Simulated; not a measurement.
# C₈H₁₅N: one molecule under many settings

How do the results and run time of C₈H₁₅N respond when the settings are drawn wide?

Computed with an electronic-structure code, Gaussian basis. Level: the settings change from run to run.

### 1 The relaxed structure

The structure was relaxed beforehand with PBE0-D4 in a triple-zeta def2 set.

SMILES `CCCCCCCC#N`, 24 atoms, charge 0, spin multiplicity 1.

Atoms are counted from 1 here; the program's logs count them from 0.

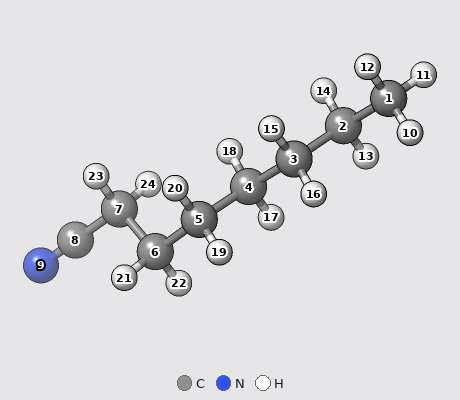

The geometry (carbon grey, nitrogen blue, hydrogen white); atoms are numbered from 1 in the order of the file.

### 2 B3LYP/aug-cc-pVTZ

This run has D3(BJ) with three-body dispersion.

Contents of in.yaml:

```yaml
crystal:
  periodic: [false, false, false]
  atoms:
    - {symbol: C, position_ang: [-2.307445, -2.690643, -1.707089]}
    - {symbol: C, position_ang: [-1.201477, -2.173046, -0.804303]}
    - {symbol: C, position_ang: [-0.933207, -0.688266, -0.985303]}
    - {symbol: C, position_ang: [0.173570, -0.159872, -0.088368]}
    - {symbol: C, position_ang: [0.426586, 1.328273, -0.272704]}
    - {symbol: C, position_ang: [1.595969, 1.877552, 0.530458]}
    - {symbol: C, position_ang: [1.369538, 1.795363, 2.041479]}
    - {symbol: C, position_ang: [2.463052, 2.384845, 2.795344]}
    - {symbol: N, position_ang: [3.339326, 2.856250, 3.371334]}
    - {symbol: H, position_ang: [-2.059100, -2.538075, -2.761169]}
    - {symbol: H, position_ang: [-2.481183, -3.758669, -1.558460]}
    - {symbol: H, position_ang: [-3.249857, -2.170636, -1.513260]}
    - {symbol: H, position_ang: [-0.277760, -2.731471, -0.995476]}
    - {symbol: H, position_ang: [-1.459881, -2.367226, 0.243240]}
    - {symbol: H, position_ang: [-1.856238, -0.127099, -0.792174]}
    - {symbol: H, position_ang: [-0.675512, -0.491113, -2.033439]}
    - {symbol: H, position_ang: [1.100206, -0.711936, -0.290456]}
    - {symbol: H, position_ang: [-0.086449, -0.375230, 0.954728]}
    - {symbol: H, position_ang: [0.617040, 1.525602, -1.333095]}
    - {symbol: H, position_ang: [-0.483437, 1.887535, -0.021911]}
    - {symbol: H, position_ang: [1.771553, 2.922262, 0.260878]}
    - {symbol: H, position_ang: [2.511685, 1.333639, 0.278805]}
    - {symbol: H, position_ang: [0.445372, 2.314765, 2.315555]}
    - {symbol: H, position_ang: [1.257639, 0.757196, 2.365376]}
basis:
  gaussian: {orbitals: aug-cc-pVTZ}
hamiltonian: {xc: {name: B3LYP}, dispersion: d3bjatm}
output: {forces: true}
```

The run is started by

```bash
dft run in.yaml --threads 5 --pin off --events-out ev --progress --plain --max-ram 66560MiB --backend cuda --devices 0, --max-vram 37GiB
```

What it wrote, cut to the lines that bear on the results:

```text
Functional definition: B3LYP
  name "B3LYP"
  cite "Stephens, Devlin, Chabalowski & Frisch, J. Phys. Chem. 98, 11623 (1994) doi:10.1021/j100096a001"
  cite "Becke, Phys. Rev. A 38, 3098 (1988) doi:10.1103/PhysRevA.38.3098"
  cite "Lee, Yang & Parr, Phys. Rev. B 37, 785 (1988) doi:10.1103/PhysRevB.37.785"
  cite "Vosko, Wilk & Nusair, Can. J. Phys. 58, 1200 (1980) doi:10.1139/p80-159"
[...]
2741 factors; their error is unknown
[...]
mean field -10034.90029882 eV, -368.7757840819 hartree, gradient 2.6e-5 eV, S^2 0.000000; 0 other end points of the search recorded, 0 dependent functions left out
[...]
reference -10034.90074770 eV, -368.7758005778 hartree; 35, 35 occupied and 724, 724 virtual orbitals, 2741 factors
Total energy: -10035.81743580 eV, -368.8094882443 hartree
Atom 0 at    -2.307445    -2.690643    -1.707089 Å, force    -0.176587    -0.103524    -0.138518 eV/Å
Atom 1 at    -1.201477    -2.173046    -0.804303 Å, force     0.118497    -0.144216     0.155308 eV/Å
Atom 2 at    -0.933207    -0.688266    -0.985303 Å, force    -0.116447     0.130174    -0.151086 eV/Å
Atom 3 at     0.173570    -0.159872    -0.088368 Å, force     0.110542    -0.135955     0.152836 eV/Å
Atom 4 at     0.426586     1.328273    -0.272704 Å, force    -0.113813     0.151911    -0.167486 eV/Å
Atom 5 at     1.595969     1.877552     0.530458 Å, force     0.198282     0.108916    -0.127569 eV/Å
[...]
Atom 8 at     3.339326     2.856250     3.371334 Å, force     0.021688     0.012097     0.009705 eV/Å
Atom 9 at    -2.059100    -2.538075    -2.761169 Å, force    -0.016438    -0.009895     0.054864 eV/Å
Atom 10 at    -2.481183    -3.758669    -1.558460 Å, force     0.003726     0.055149    -0.012677 eV/Å
Atom 11 at    -3.249857    -2.170636    -1.513260 Å, force     0.048274    -0.029840    -0.012958 eV/Å
Atom 12 at    -0.277760    -2.731471    -0.995476 Å, force    -0.057000     0.031323     0.012193 eV/Å
Atom 13 at    -1.459881    -2.367226     0.243240 Å, force     0.015669     0.009317    -0.063299 eV/Å
Atom 14 at    -1.856238    -0.127099    -0.792174 Å, force     0.058229    -0.035879    -0.012533 eV/Å
Atom 15 at    -0.675512    -0.491113    -2.033439 Å, force    -0.017535    -0.013196     0.067008 eV/Å
Atom 16 at     1.100206    -0.711936    -0.290456 Å, force    -0.059088     0.037788     0.016534 eV/Å
Atom 17 at    -0.086449    -0.375230     0.954728 Å, force     0.021510     0.016906    -0.076098 eV/Å
Atom 18 at     0.617040     1.525602    -1.333095 Å, force    -0.017305    -0.011996     0.067583 eV/Å
Atom 19 at    -0.483437     1.887535    -0.021911 Å, force     0.058859    -0.034916    -0.013802 eV/Å
Atom 20 at     1.771553     2.922262     0.260878 Å, force    -0.007991    -0.071845     0.018481 eV/Å
Atom 21 at     2.511685     1.333639     0.278805 Å, force    -0.061975     0.037475     0.015444 eV/Å
Atom 22 at     0.445372     2.314765     2.315555 Å, force     0.051128    -0.043199    -0.027422 eV/Å
Atom 23 at     1.257639     0.757196     2.365376 Å, force    -0.001496     0.077356    -0.030972 eV/Å
Dipole moment:    -0.667107    -0.394317    -0.545345 e Å
```

Run time: 27 s. Hardware: 1 × H100 (card shared with other runs) with 5 threads of AMD EPYC 7R13, shared host; peak host memory 1.4 GiB.

Largest force 0.260 eV/Å, dipole 4.55 D.

### 3 PBE/cc-pVDZ

Set apart from the defaults: the search for lower states set to off.

in.yaml: that of step 2 with these lines changed.

```diff
@@ -28,4 +28,4 @@
 basis:
-  gaussian: {orbitals: aug-cc-pVTZ}
-hamiltonian: {xc: {name: B3LYP}, dispersion: d3bjatm}
-output: {forces: true}
+  gaussian: {orbitals: cc-pVDZ}
+hamiltonian: {xc: {name: PBE}}
+scf: {lower_state_search: off}
```

The run is started by

```bash
dft run in.yaml --threads 5 --pin off --events-out ev --progress --plain --max-ram 66560MiB --backend cpu
```

What it wrote, cut to the lines that bear on the results:

```text
Functional definition: PBE
  name "PBE"
  cite "Perdew, Burke & Ernzerhof, Phys. Rev. Lett. 77, 3865 (1996) doi:10.1103/PhysRevLett.77.3865"
  parent pbe
[...]
2508 factors; their error is unknown
[...]
mean field -10017.33944028 eV, -368.1304344337 hartree, gradient 2.3e-6 eV, S^2 0.000000; 0 other end points of the search recorded, 0 dependent functions left out
reference -10017.33948384 eV, -368.1304360347 hartree; 35, 35 occupied and 166, 166 virtual orbitals, 2508 factors
Total energy: -10017.33948384 eV, -368.1304360347 hartree
Checks for a lower state left out: stability, starts, cluster_reference, orbital_swaps, neighbouring_geometries, increment
```

Wall time 2.2 s (5 threads of AMD EPYC 7R13, shared host).

### 4 HSE06/def2-TZVP

This run has finite nuclei, D3(BJ) dispersion.

in.yaml: that of step 3 with these lines changed.

```diff
@@ -28,4 +28,4 @@
 basis:
-  gaussian: {orbitals: cc-pVDZ}
-hamiltonian: {xc: {name: PBE}}
-scf: {lower_state_search: off}
+  gaussian: {orbitals: def2-TZVP, nuclear_model: gaussian}
+hamiltonian: {xc: {name: HSE06}, dispersion: d3bj}
+output: {forces: true}
```

The run is started by

```bash
dft run in.yaml --threads 5 --pin off --events-out ev --progress --plain --max-ram 66560MiB --backend cuda --devices 0, --max-vram 37GiB
```

What it wrote, cut to the lines that bear on the results:

```text
Functional definition: HSE06
  name "HSE06"
  cite "Heyd, Scuseria & Ernzerhof, J. Chem. Phys. 118, 8207 (2003) doi:10.1063/1.1564060"
  cite "Krukau, Vydrov, Izmaylov & Scuseria, J. Chem. Phys. 125, 224106 (2006) doi:10.1063/1.2404663"
  cite "Heyd & Scuseria, J. Chem. Phys. 120, 7274 (2004) doi:10.1063/1.1668634"
  cite "Ernzerhof & Perdew, J. Chem. Phys. 109, 3313 (1998) doi:10.1063/1.476928"
  cite "Perdew, Burke & Ernzerhof, Phys. Rev. Lett. 77, 3865 (1996) doi:10.1103/PhysRevLett.77.3865"
  parent pbe
[...]
  # The whole range is PBE's own exchange, as in plane waves. The composition of these papers is wPBEh.
[...]
2255 factors; their error is unknown
168 factors; integrals over basis functions are off by at most 2.9e-7 eV
[...]
Atom 14 at    -1.856238    -0.127099    -0.792174 Å, force    -0.003010     0.001661     0.000951 eV/Å
Atom 15 at    -0.675512    -0.491113    -2.033439 Å, force     0.001120     0.000478    -0.003025 eV/Å
Atom 16 at     1.100206    -0.711936    -0.290456 Å, force     0.003429    -0.001684    -0.000989 eV/Å
Atom 17 at    -0.086449    -0.375230     0.954728 Å, force    -0.001436    -0.000784     0.002628 eV/Å
Atom 18 at     0.617040     1.525602    -1.333095 Å, force     0.000770     0.000672    -0.004185 eV/Å
Atom 19 at    -0.483437     1.887535    -0.021911 Å, force    -0.002903     0.002068     0.001067 eV/Å
Atom 20 at     1.771553     2.922262     0.260878 Å, force     0.000406     0.003242     0.000010 eV/Å
Atom 21 at     2.511685     1.333639     0.278805 Å, force     0.002915    -0.001674    -0.000703 eV/Å
Atom 22 at     0.445372     2.314765     2.315555 Å, force    -0.003752     0.002297     0.001191 eV/Å
Atom 23 at     1.257639     0.757196     2.365376 Å, force    -0.000093    -0.003166     0.001104 eV/Å
Dipole moment:    -0.662294    -0.390551    -0.543927 e Å
```

Wall time 17 s (1 × H100 (card shared with other runs) with 5 threads of AMD EPYC 7R13, shared host).

Largest force 0.050 eV/Å, dipole 4.52 D.

### 5 PBE0/x2c-TZVPPall

Set apart from the defaults: multiplicity 3, restricted open-shell orbitals, density fitting with def2-universal-jkfit, finite nuclei, D3(BJ) dispersion, high accuracy.

in.yaml: that of step 4 with these lines changed.

```diff
@@ -28,4 +28,6 @@
 basis:
-  gaussian: {orbitals: def2-TZVP, nuclear_model: gaussian}
-hamiltonian: {xc: {name: HSE06}, dispersion: d3bj}
+  gaussian: {orbitals: x2c-TZVPPall, fitting: {mean_field: def2-universal-jkfit}, nuclear_model: gaussian}
+magnetization: {spin_polarized: false, initial_magnetization: 2}
+hamiltonian: {xc: {name: PBE0}, dispersion: d3bj}
+accuracy: high
 output: {forces: true}
```

Same command.

What it wrote, cut to the lines that bear on the results:

```text
Functional definition: PBE0
  name "PBE0"
  cite "Adamo & Barone, J. Chem. Phys. 110, 6158 (1999) doi:10.1063/1.478522"
  cite "Perdew, Burke & Ernzerhof, Phys. Rev. Lett. 77, 3865 (1996) doi:10.1103/PhysRevLett.77.3865"
  parent pbe
[...]
947 factors; integrals over basis functions are off by at most 9.5e-1 eV
[...]
mean field -10019.70586700 eV, -368.2173990117 hartree, gradient 2.5e-8 eV, S^2 2.000000; 8 other end points of the search recorded, 0 dependent functions left out
[...]
reference -10019.70587125 eV, -368.2173991677 hartree; 36, 34 occupied and 453, 455 virtual orbitals, 947 factors
Total energy: -10020.18130549 eV, -368.2348710538 hartree
Relativity: scalar
Atom 0 at    -2.307445    -2.690643    -1.707089 Å, force    -0.017546    -0.011540    -0.013747 eV/Å
Atom 1 at    -1.201477    -2.173046    -0.804303 Å, force     0.013963    -0.014037     0.017902 eV/Å
[...]
Atom 14 at    -1.856238    -0.127099    -0.792174 Å, force     0.027331    -0.016136    -0.003969 eV/Å
Atom 15 at    -0.675512    -0.491113    -2.033439 Å, force    -0.006955    -0.005534     0.028972 eV/Å
Atom 16 at     1.100206    -0.711936    -0.290456 Å, force    -0.025117     0.013943     0.006309 eV/Å
Atom 17 at    -0.086449    -0.375230     0.954728 Å, force     0.006874     0.011769    -0.029779 eV/Å
Atom 18 at     0.617040     1.525602    -1.333095 Å, force    -0.015018    -0.003411    -0.000972 eV/Å
Atom 19 at    -0.483437     1.887535    -0.021911 Å, force     0.021366    -0.019033     0.004345 eV/Å
Atom 20 at     1.771553     2.922262     0.260878 Å, force    -0.019888    -0.027424     0.030689 eV/Å
Atom 21 at     2.511685     1.333639     0.278805 Å, force    -0.040449     0.001272     0.071489 eV/Å
Atom 22 at     0.445372     2.314765     2.315555 Å, force    -0.376138     0.099461    -0.196085 eV/Å
Atom 23 at     1.257639     0.757196     2.365376 Å, force     0.051793    -0.017273    -0.025244 eV/Å
Dipole moment:    -0.503671    -0.308476    -0.425163 e Å
```

Wall time 59 s (1 × H100 (card shared with other runs) with 5 threads of AMD EPYC 7R13, shared host); peak host memory 1.4 GiB.

Largest force 16.057 eV/Å, dipole 3.50 D.

### 6 B3LYP5/6-31G

Options: multiplicity 3, relativity set to scalar.

in.yaml: that of step 5 with these lines changed.

```diff
@@ -28,6 +28,5 @@
 basis:
-  gaussian: {orbitals: x2c-TZVPPall, fitting: {mean_field: def2-universal-jkfit}, nuclear_model: gaussian}
-magnetization: {spin_polarized: false, initial_magnetization: 2}
-hamiltonian: {xc: {name: PBE0}, dispersion: d3bj}
-accuracy: high
+  gaussian: {orbitals: 6-31G}
+magnetization: {spin_polarized: true, initial_magnetization: 2}
+hamiltonian: {xc: {name: B3LYP5}, pseudopotentials: {relativity: scalar}}
 output: {forces: true}
```

The run is started by

```bash
dft run in.yaml --threads 5 --pin off --events-out ev --progress --plain --max-ram 66560MiB --backend cpu
```

What it wrote, cut to the lines that bear on the results:

```text
Functional definition: B3LYP5
  name "B3LYP5"
  cite "Stephens, Devlin, Chabalowski & Frisch, J. Phys. Chem. 98, 11623 (1994) doi:10.1021/j100096a001"
  cite "Becke, Phys. Rev. A 38, 3098 (1988) doi:10.1103/PhysRevA.38.3098"
  cite "Lee, Yang & Parr, Phys. Rev. B 37, 785 (1988) doi:10.1103/PhysRevB.37.785"
  cite "Vosko, Wilk & Nusair, Can. J. Phys. 58, 1200 (1980) doi:10.1139/p80-159"
[...]
1628 factors; integrals over basis functions are off by at most 1.8e-4 eV
[...]
mean field -10018.32059464 eV, -368.1664911915 hartree, gradient 3.2e-8 eV, S^2 2.003995; 6 other end points of the search recorded, 0 dependent functions left out
[...]
reference -10018.32088425 eV, -368.1665018344 hartree; 36, 34 occupied and 75, 77 virtual orbitals, 1628 factors
Total energy: -10018.32088425 eV, -368.1665018344 hartree
Relativity: scalar
[...]
Atom 14 at    -1.856238    -0.127099    -0.792174 Å, force    -0.129953     0.076800     0.022669 eV/Å
Atom 15 at    -0.675512    -0.491113    -2.033439 Å, force     0.030565     0.027430    -0.147043 eV/Å
Atom 16 at     1.100206    -0.711936    -0.290456 Å, force     0.126060    -0.079900    -0.022369 eV/Å
Atom 17 at    -0.086449    -0.375230     0.954728 Å, force    -0.029434    -0.025791     0.142193 eV/Å
Atom 18 at     0.617040     1.525602    -1.333095 Å, force     0.020534     0.038494    -0.188335 eV/Å
Atom 19 at    -0.483437     1.887535    -0.021911 Å, force    -0.128581     0.079359     0.037448 eV/Å
Atom 20 at     1.771553     2.922262     0.260878 Å, force     0.013078     0.137141    -0.010845 eV/Å
Atom 21 at     2.511685     1.333639     0.278805 Å, force     0.108280    -0.078675     0.018443 eV/Å
Atom 22 at     0.445372     2.314765     2.315555 Å, force    -0.441391     0.150603    -0.203555 eV/Å
Atom 23 at     1.257639     0.757196     2.365376 Å, force    -0.034291    -0.273192    -0.097839 eV/Å
Dipole moment:    -0.547980    -0.325622    -0.446753 e Å
```

It took 24 s on 5 threads of AMD EPYC 7R13, shared host.

Largest force 18.668 eV/Å, dipole 3.74 D, ⟨S²⟩ 2.004.

### 7 RPA/aug-cc-pVDZ

This run has atoms shaken by 0.03 Å, correlated electrons set to all, high accuracy, the search for lower states set to light.

Contents of in.yaml:

```yaml
crystal:
  periodic: [false, false, false]
  atoms:
    - {symbol: C, position_ang: [-2.319188, -2.670502, -1.705600]}
    - {symbol: C, position_ang: [-1.172721, -2.197479, -0.777552]}
    - {symbol: C, position_ang: [-0.948020, -0.685873, -1.000109]}
    - {symbol: C, position_ang: [0.196946, -0.094526, -0.088917]}
    - {symbol: C, position_ang: [0.481985, 1.358867, -0.299821]}
    - {symbol: C, position_ang: [1.592824, 1.879507, 0.509140]}
    - {symbol: C, position_ang: [1.360085, 1.846567, 2.033515]}
    - {symbol: C, position_ang: [2.481854, 2.397098, 2.866189]}
    - {symbol: N, position_ang: [3.349967, 2.883085, 3.417873]}
    - {symbol: H, position_ang: [-2.081799, -2.551944, -2.805873]}
    - {symbol: H, position_ang: [-2.430378, -3.786019, -1.560851]}
    - {symbol: H, position_ang: [-3.260775, -2.164042, -1.560153]}
    - {symbol: H, position_ang: [-0.323386, -2.717618, -0.929541]}
    - {symbol: H, position_ang: [-1.368550, -2.340148, 0.205265]}
    - {symbol: H, position_ang: [-1.817223, -0.107379, -0.765560]}
    - {symbol: H, position_ang: [-0.699865, -0.492843, -2.060194]}
    - {symbol: H, position_ang: [1.059431, -0.717778, -0.246787]}
    - {symbol: H, position_ang: [-0.099610, -0.340991, 0.939927]}
    - {symbol: H, position_ang: [0.645201, 1.501341, -1.381765]}
    - {symbol: H, position_ang: [-0.460639, 1.895678, -0.031266]}
    - {symbol: H, position_ang: [1.719332, 2.979409, 0.220707]}
    - {symbol: H, position_ang: [2.542889, 1.342726, 0.252442]}
    - {symbol: H, position_ang: [0.472059, 2.365991, 2.348956]}
    - {symbol: H, position_ang: [1.254697, 0.730414, 2.393925]}
basis:
  gaussian: {orbitals: aug-cc-pVDZ}
hamiltonian: {xc: {name: PBE}}
correlation: {method: rpa, electrons: all}
accuracy: high
scf: {lower_state_search: light}
```

The run is started by

```bash
dft run in.yaml --threads 5 --pin off --events-out ev --progress --plain --max-ram 66560MiB --backend cuda --devices 0, --max-vram 37GiB
```

What it wrote:

```text
Functional definition: PBE
  name "PBE"
  cite "Perdew, Burke & Ernzerhof, Phys. Rev. Lett. 77, 3865 (1996) doi:10.1103/PhysRevLett.77.3865"
  parent pbe
  parameter kappa = 0.804
  parameter beta = 0.06672455060314922
  exchange = pbe_x(kappa = kappa, mu = beta*pi^2/3)
  correlation = pbe_c(beta = beta)
6581 factors; integrals over basis functions are off by at most 2.6e-8 eV
mean field evaluation 1: about -9984.4239 eV, gradient 1.1e2 eV
mean field evaluation 2: about -9984.4031 eV, gradient 1.1e2 eV
mean field evaluation 4: about -10013.8819 eV, gradient 3.5e1 eV
mean field evaluation 8: about -10017.2259 eV, gradient 1.0e0 eV
mean field evaluation 16: about -10017.2314 eV, gradient 4.3e-4 eV
mean field -10017.23136882 eV, -368.1264628809 hartree, gradient 2.1e-8 eV, S^2 0.000000; 0 other end points of the search recorded, 0 dependent functions left out
reference -9961.27942390 eV, -366.0702668307 hartree; 35, 35 occupied and 307, 307 virtual orbitals, 6581 factors
Total energy: -10021.40659464 eV, -368.2798995996 hartree
```

Run time: 23 s. Hardware: 1 × H100 (card shared with other runs) with 5 threads of AMD EPYC 7R13, shared host; peak host memory 4 GiB.

### 8 revPBE/def2-TZVP

This run has atoms shaken by 0.15 Å, finite nuclei, a point charge of 0.50 e beside it, D3(BJ) with three-body dispersion, high accuracy.

Contents of in.yaml:

```yaml
crystal:
  periodic: [false, false, false]
  atoms:
    - {symbol: C, position_ang: [-2.452009, -2.781636, -1.866779]}
    - {symbol: C, position_ang: [-1.433053, -2.127593, -1.044609]}
    - {symbol: C, position_ang: [-0.856590, -1.015700, -1.167829]}
    - {symbol: C, position_ang: [0.129473, -0.464070, -0.238508]}
    - {symbol: C, position_ang: [0.395762, 1.416043, -0.325601]}
    - {symbol: C, position_ang: [1.563203, 1.941770, 0.627108]}
    - {symbol: C, position_ang: [1.295539, 1.592974, 1.965624]}
    - {symbol: C, position_ang: [2.137883, 2.325332, 2.755940]}
    - {symbol: N, position_ang: [3.268316, 2.827216, 3.525088]}
    - {symbol: H, position_ang: [-2.030564, -2.353251, -2.756528]}
    - {symbol: H, position_ang: [-2.423849, -3.653297, -1.524595]}
    - {symbol: H, position_ang: [-3.007588, -2.251362, -1.714785]}
    - {symbol: H, position_ang: [-0.455214, -2.593243, -0.931747]}
    - {symbol: H, position_ang: [-1.566906, -2.236377, 0.165021]}
    - {symbol: H, position_ang: [-1.948163, -0.272216, -0.445853]}
    - {symbol: H, position_ang: [-0.896846, -0.608561, -1.994548]}
    - {symbol: H, position_ang: [1.057165, -0.917714, -0.302175]}
    - {symbol: H, position_ang: [-0.067756, -0.265071, 0.993914]}
    - {symbol: H, position_ang: [0.740696, 1.311939, -1.282609]}
    - {symbol: H, position_ang: [-0.307904, 1.830413, -0.004100]}
    - {symbol: H, position_ang: [1.746059, 2.849333, 0.322436]}
    - {symbol: H, position_ang: [2.552299, 1.291442, 0.317698]}
    - {symbol: H, position_ang: [0.301465, 2.283842, 2.390012]}
    - {symbol: H, position_ang: [1.115804, 0.629636, 2.250459]}
basis:
  gaussian: {orbitals: def2-TZVP, nuclear_model: gaussian, point_charges: [{charge: 0.50, position_ang: [7.359, -0.021, -0.948]}]}
hamiltonian: {xc: {name: revPBE}, dispersion: d3bjatm}
accuracy: high
output: {forces: true}
```

Launched as before.

What it wrote, cut to the lines that bear on the results:

```text
Functional definition: revPBE
  name "revPBE"
  cite "Zhang & Yang, Phys. Rev. Lett. 80, 890 (1998) doi:10.1103/PhysRevLett.80.890"
  cite "Perdew, Burke & Ernzerhof, Phys. Rev. Lett. 77, 3865 (1996) doi:10.1103/PhysRevLett.77.3865"
[...]
6993 factors; integrals over basis functions are off by at most 2.1e-7 eV
[...]
mean field -10013.57170897 eV, -367.9919728618 hartree, gradient 3.2e-8 eV, S^2 0.000000; 0 other end points of the search recorded, 0 dependent functions left out
[...]
reference -10013.57171579 eV, -367.9919731127 hartree; 35, 35 occupied and 334, 334 virtual orbitals, 6993 factors
Total energy: -10015.06785018 eV, -368.0469550374 hartree
Atom 0 at    -2.452009    -2.781636    -1.866779 Å, force    19.711845    -7.884103    -6.960064 eV/Å
Atom 1 at    -1.433053    -2.127593    -1.044609 Å, force    -0.318825   -11.506884     7.835998 eV/Å
[...]
Atom 14 at    -1.948163    -0.272216    -0.445853 Å, force     1.393284     0.296811    -2.168256 eV/Å
Atom 15 at    -0.896846    -0.608561    -1.994548 Å, force     0.318001     4.390573    -8.810716 eV/Å
Atom 16 at     1.057165    -0.917714    -0.302175 Å, force     2.635695    -0.840326    -0.179574 eV/Å
Atom 17 at    -0.067756    -0.265071     0.993914 Å, force    -0.305303    -1.896019    -3.061450 eV/Å
Atom 18 at     0.740696     1.311939    -1.282609 Å, force     0.261975     1.203595    -2.881820 eV/Å
Atom 19 at    -0.307904     1.830413    -0.004100 Å, force   -11.780746     6.117615     3.696666 eV/Å
Atom 20 at     1.746059     2.849333     0.322436 Å, force     1.038855     5.462573    -0.830930 eV/Å
Atom 21 at     2.552299     1.291442     0.317698 Å, force    -1.787245     1.463475     0.529051 eV/Å
Atom 22 at     0.301465     2.283842     2.390012 Å, force     1.167600    -1.867088    -1.218145 eV/Å
Atom 23 at     1.115804     0.629636     2.250459 Å, force    -0.353482    -2.905135     0.652132 eV/Å
Dipole moment:    -0.682365    -0.492909    -0.696555 e Å
```

Run time: 28 s. Hardware: 1 × H100 (card shared with other runs) with 5 threads of AMD EPYC 7R13, shared host; peak host memory 1.6 GiB.

Largest force 27.647 eV/Å, dipole 5.25 D.

[end of part 1 of 2]
